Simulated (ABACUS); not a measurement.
## Band-structure run, with input and output: HfO2 (part 1 of 2)

HfO2 (P4₂/nmc, 6 atoms in the cell), computed with Kohn-Sham DFT of a periodic cell, LDA, GBRV ultrasoft 1.5 LDA, no spin polarisation (ABACUS 3.10.1).

The structure derives from a Materials Project entry. It belongs to a series of runs on one base structure; here: bands on the converged density.

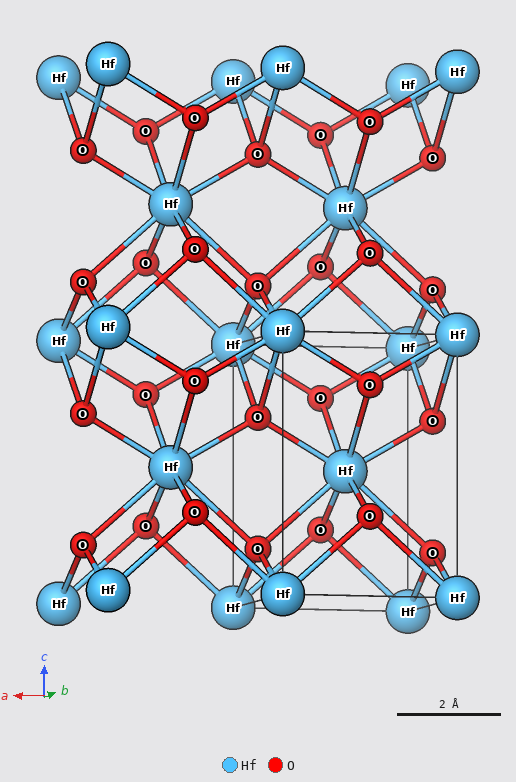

Fig. 1: The input geometry (ball-and-stick view of the cell of the calculation, repeated 2 × 1 × 2, seen at an oblique angle). An atom can appear more than once, as a periodic image.

## Input file
```
INPUT_PARAMETERS
suffix              HfO2
calculation         nscf
basis_type          pw
pseudo_dir          ./
symmetry            -1
dft_functional      pz
ecutwfc             40.0
pseudo_rcut         10
nspin               1
nbands              35
ks_solver           dav
smearing_method     fd
smearing_sigma      0.00367493
scf_thr             1e-08
scf_nmax            100
mixing_type         broyden
mixing_beta         0.7
ecutrho             320.0
init_chg            file
pw_diag_thr         1e-07
out_band            1
kpar                4
```

## File STRU
```
ATOMIC_SPECIES
Hf 178.4900 hf_lda_v1.uspp.F.UPF
O 15.9990 o_lda_v1.2.uspp.F.UPF

LATTICE_CONSTANT
6.7236820798

LATTICE_VECTORS
1.0000000000 0.0000000000 0.0000000000
0.0000000000 1.0000000000 0.0000000000
0.0000000000 0.0000000000 1.4535787275

ATOMIC_POSITIONS
Cartesian

Hf
0.0
2
0.0000000000 0.0000000000 0.0000000000 1 1 1
0.5000000000 0.5000000000 0.7267893637 1 1 1

O
0.0
4
0.0000000000 0.5000000000 0.2866571793 1 1 1
0.5000000000 0.0000000000 0.4401321845 1 1 1
0.5000000000 0.0000000000 1.1669215482 1 1 1
0.0000000000 0.5000000000 1.0134465430 1 1 1
```

## File KPT
```
K_POINTS
12
Line
0.00000000 0.00000000 0.00000000 6 // G
0.00000000 0.50000000 0.00000000 6 // X
0.50000000 0.50000000 0.00000000 6 // M
0.00000000 0.00000000 0.00000000 6 // G
0.00000000 0.00000000 0.50000000 6 // Z
0.00000000 0.50000000 0.50000000 6 // R
0.50000000 0.50000000 0.50000000 6 // A
0.00000000 0.00000000 0.50000000 1 // Z
0.00000000 0.50000000 0.00000000 6 // X
0.00000000 0.50000000 0.50000000 1 // R
0.50000000 0.50000000 0.00000000 6 // M
0.50000000 0.50000000 0.50000000 1 // A
```

Machine: 4 threads of Intel Xeon (Granite Rapids), 176 GiB of memory available, shared host.

Command:
```bash
OMP_NUM_THREADS=1 mpirun -np 4 abacus > log
```

## What the program printed
```
ABACUS v3.10.1

               Atomic-orbital Based Ab-initio Computation at UStc

 ------------------------------------------------------------------------------------

 READING GENERAL INFORMATION
                           global_out_dir = OUT.HfO2/
                           global_in_card = INPUT
                               pseudo_dir = ./
                              orbital_dir =
                                    DSIZE = 4
                                    GSIZE = 1

 READING UNITCELL INFORMATION
                                    ntype = 2
                  lattice constant (Bohr) = 6.72368
              lattice constant (Angstrom) = 3.55802

 READING ATOM TYPE 1
                               atom label = Hf
                      L=0, number of zeta = 1
                      L=1, number of zeta = 1
                      L=2, number of zeta = 1
             number of atom for this type = 2

 READING ATOM TYPE 2
                               atom label = O
                      L=0, number of zeta = 1
                      L=1, number of zeta = 1
                      L=2, number of zeta = 1
             number of atom for this type = 4

                        TOTAL ATOM NUMBER = 6
CARTESIAN COORDINATES ( UNIT =       6.723682079800 Bohr ).
    atom                   x                   y                   z     mag                  vx                  vy                  vz
tauc_Hf1            0.0000000000        0.0000000000        0.0000000000  0.0000        0.0000000000        0.0000000000        0.0000000000
tauc_Hf2            0.5000000000        0.5000000000        0.7267893637  0.0000        0.0000000000        0.0000000000        0.0000000000
tauc_O1            0.0000000000        0.5000000000        0.2866571793  0.0000        0.0000000000        0.0000000000        0.0000000000
tauc_O2            0.5000000000        0.0000000000        0.4401321845  0.0000        0.0000000000        0.0000000000        0.0000000000
tauc_O3            0.5000000000        0.0000000000        1.1669215482  0.0000        0.0000000000        0.0000000000        0.0000000000
tauc_O4            0.0000000000        0.5000000000        1.0134465430  0.0000        0.0000000000        0.0000000000        0.0000000000

                          Volume (Bohr^3) = 441.835
                             Volume (A^3) = 65.4731

 Lattice vectors: (Cartesian coordinate: in unit of a_0)
                   +1                  +0                  +0
                   +0                  +1                  +0
                   +0                  +0            +1.45358
 Reciprocal vectors: (Cartesian coordinate: in unit of 2 pi/a_0)
                   +1                  -0                  +0
                   -0                  +1                  -0
                   +0                  -0           +0.687957
 The esolver type has been set to : ksdft_pw

                PAO radial cut off (Bohr) = 10

 Read in pseudopotential file is hf_lda_v1.uspp.F.UPF
                     pseudopotential type = US
          exchange-correlation functional = PZ
                 nonlocal core correction = 1
                        valence electrons = 12
                                     lmax = 3
                           number of zeta = 5
                     number of projectors = 8
                           L of projector = 0
                           L of projector = 0
                           L of projector = 0
                           L of projector = 1
                           L of projector = 1
                           L of projector = 2
                           L of projector = 2
                           L of projector = 3
                PAO radial cut off (Bohr) = 10

 Read in pseudopotential file is o_lda_v1.2.uspp.F.UPF
                     pseudopotential type = US
          exchange-correlation functional = PZ
                 nonlocal core correction = 1
                        valence electrons = 6
                                     lmax = 2
                           number of zeta = 2
                     number of projectors = 5
                           L of projector = 0
                           L of projector = 0
                           L of projector = 1
                           L of projector = 1
                           L of projector = 2
     initial pseudo atomic orbital number = 42

 SETUP THE ELECTRONS NUMBER
            electron number of element Hf = 12
      total electron number of element Hf = 24
             electron number of element O = 6
       total electron number of element O = 24
            AUTOSET number of electrons:  = 48
                           occupied bands = 24
                                   NBANDS = 35
                                   NLOCAL = 54

%%%%%%%%%%%%%%%%%%%%%%%%%%%%%%%%%%%%%%%%%%%%%%%%%%%%%%%%%%%%%%%%%%%%%%%%%%%%%%%%%%%%%%%%%%%%%%%%%%%%%%%%%%
 Warning: the number of valence electrons in pseudopotential > 4 for Hf: [Xe] 4f14 5d2 6s2
 Pseudopotentials with additional electrons can yield (more) accurate outcomes, but may be less efficient.
 If you're confident that your chosen pseudopotential is appropriate, you can safely ignore this warning.
%%%%%%%%%%%%%%%%%%%%%%%%%%%%%%%%%%%%%%%%%%%%%%%%%%%%%%%%%%%%%%%%%%%%%%%%%%%%%%%%%%%%%%%%%%%%%%%%%%%%%%%%%%

 SETUP THE PLANE WAVE BASIS
 energy cutoff for charge/potential (unit:Ry) = 160
            fft grid for charge/potential = [ 27, 27, 40 ]
                        fft grid division = [ 1, 1, 1 ]
        big fft grid for charge/potential = [ 40, 40, 60 ]
                                     nbxx = 96000
                                     nrxx = 29160

 SETUP PLANE WAVES FOR CHARGE/POTENTIAL
                    number of plane waves = 15111
                         number of sticks = 577

 PARALLEL PW FOR CHARGE/POTENTIAL
     PROC   COLUMNS(POT)             PW
        1            577          15111
 --------------- sum -------------------
        1            577          15111
                            number of |g| = 1047
                                  max |g| = 183.191
                                  min |g| = 0

 energy cutoff for dense charge/potential (unit:Ry) = 320
      fft grid for dense charge/potential = [ 40, 40, 60 ]
                                     nrxx = 96000

 SETUP PLANE WAVES FOR dense CHARGE/POTENTIAL
                    number of plane waves = 42679
                         number of sticks = 1153

 PARALLEL PW FOR dense CHARGE/POTENTIAL
     PROC   COLUMNS(POT)             PW
        1           1153          42679
 --------------- sum -------------------
        1           1153          42679
                            number of |g| = 2660
                                  max |g| = 366.368
                                  min |g| = 0

----------- Double Check Mixing Parameters Begin ------------
mixing_type: broyden
mixing_beta: 0.7
mixing_gg0: 1
mixing_gg0_min: 0.1
mixing_ndim: 8
----------- Double Check Mixing Parameters End ------------

 SETUP K-POINTS
                                    nspin = 1
                                   nkstot = 57
K-POINTS DIRECT COORDINATES
 KPOINTS    DIRECT_X    DIRECT_Y    DIRECT_Z  WEIGHT
       1  0.00000000  0.00000000  0.00000000  1.0000
       2  0.00000000  0.08333333  0.00000000  1.0000
       3  0.00000000  0.16666667  0.00000000  1.0000
       4  0.00000000  0.25000000  0.00000000  1.0000
       5  0.00000000  0.33333333  0.00000000  1.0000
       6  0.00000000  0.41666667  0.00000000  1.0000
       7  0.00000000  0.50000000  0.00000000  1.0000
       8  0.08333333  0.50000000  0.00000000  1.0000
       9  0.16666667  0.50000000  0.00000000  1.0000
      10  0.25000000  0.50000000  0.00000000  1.0000
      11  0.33333333  0.50000000  0.00000000  1.0000
      12  0.41666667  0.50000000  0.00000000  1.0000
      13  0.50000000  0.50000000  0.00000000  1.0000
      14  0.41666667  0.41666667  0.00000000  1.0000
      15  0.33333333  0.33333333  0.00000000  1.0000
      16  0.25000000  0.25000000  0.00000000  1.0000
      17  0.16666667  0.16666667  0.00000000  1.0000
      18  0.08333333  0.08333333  0.00000000  1.0000
      19  0.00000000  0.00000000  0.00000000  1.0000
      20  0.00000000  0.00000000  0.08333333  1.0000
      21  0.00000000  0.00000000  0.16666667  1.0000
      22  0.00000000  0.00000000  0.25000000  1.0000
      23  0.00000000  0.00000000  0.33333333  1.0000
      24  0.00000000  0.00000000  0.41666667  1.0000
      25  0.00000000  0.00000000  0.50000000  1.0000
      26  0.00000000  0.08333333  0.50000000  1.0000
      27  0.00000000  0.16666667  0.50000000  1.0000
      28  0.00000000  0.25000000  0.50000000  1.0000
      29  0.00000000  0.33333333  0.50000000  1.0000
      30  0.00000000  0.41666667  0.50000000  1.0000
[... 27 further k points ...]

           k-point number in this process = 15
       minimum distributed K point number = 14

[... K-POINTS CARTESIAN COORDINATES: 15 rows ...]

[... K-POINTS DIRECT COORDINATES: 15 rows ...]

 SETUP PLANE WAVES FOR WAVE FUNCTIONS
     energy cutoff for wavefunc (unit:Ry) = 40
              fft grid for wave functions = [ 27, 27, 40 ]
                    number of plane waves = 2541
                         number of sticks = 177

 PARALLEL PW FOR WAVE FUNCTIONS
     PROC   COLUMNS(POT)             PW
        1            177           2541
 --------------- sum -------------------
        1            177           2541

 SETUP NONLOCAL PSEUDOPOTENTIALS IN PLANE WAVE BASIS
 Hf non-local projectors:
 projector 1 L=0
 projector 2 L=0
 projector 3 L=0
 projector 4 L=1
 projector 5 L=1
 projector 6 L=2
 projector 7 L=2
 projector 8 L=3
 O non-local projectors:
 projector 1 L=0
 projector 2 L=0
 projector 3 L=1
 projector 4 L=1
 projector 5 L=2
      TOTAL NUMBER OF NONLOCAL PROJECTORS = 104

 Init Non-Local PseudoPotential table :
 Init Non-Local-Pseudopotential done.

                                     npwx = 1916

 Make real space PAO into reciprocal space.
       max mesh points in Pseudopotential = 743
     dq(describe PAO in reciprocal space) = 0.01
                                    max q = 763

 number of pseudo atomic orbitals for Hf is 5
WARNING: norm of atomic wavefunction # 3 of atomic type Hf is 0.999998, renormalized
WARNING: norm of atomic wavefunction # 4 of atomic type Hf is 0.999899, renormalized

 number of pseudo atomic orbitals for O is 2

 -------------------------------------------
 NONSELF-CONSISTENT
 -------------------------------------------
                                 init_chg = file
 try to read charge from file
 Read in the charge density: OUT.HfO2//HfO2-CHARGE-DENSITY.restart
```

The ABACUS run behind this: 6 atoms in its input, one SCF iteration, on 4 MPI ranks of Intel Xeon 6975P-C (Granite Rapids).
